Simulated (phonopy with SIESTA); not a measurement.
# ScAl₃: zone-centre modes as displacements

ScAl₃ in the cubic space group Pm3̄m, a = 4.088 Å. Drawn are two of the zone-centre modes. The arrows give direction and relative size of each atom's displacement. Modes computed with LDA in SIESTA and phonopy from the forces in 1 × 1 × 1 supercells with displaced atoms.

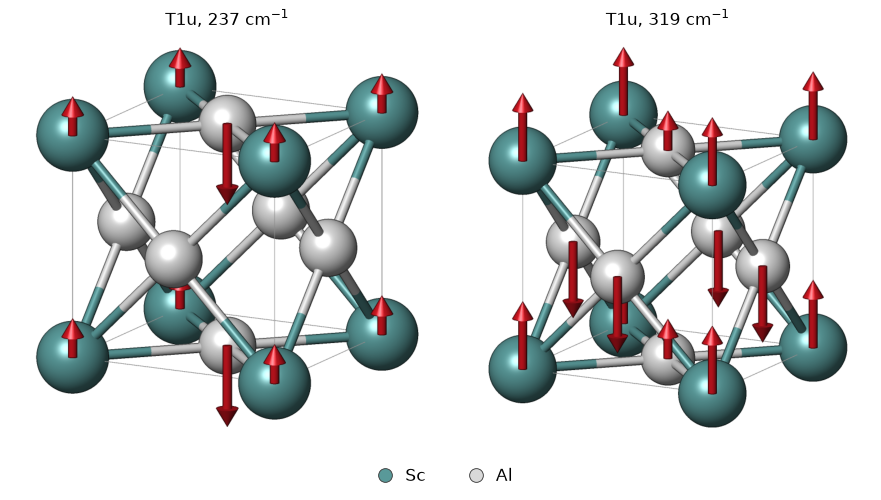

The T1u mode at 237 cm⁻¹ is threefold, so the motion can also point elsewhere; in it Al has 72 % of the kinetic energy. The T1u mode at 319 cm⁻¹ is threefold, so the motion can also point elsewhere; in it Al has 63 % of the kinetic energy.

Run time: 4.7 min on 2 threads of Intel Xeon Platinum 8223CL at 3.00GHz (Skylake/Cascade Lake), shared host (SIESTA, forces on displaced supercells, LDA, ScAl3, 4 atoms, k-mesh 10×10×10, basis TZP, supercell 1×1×1).
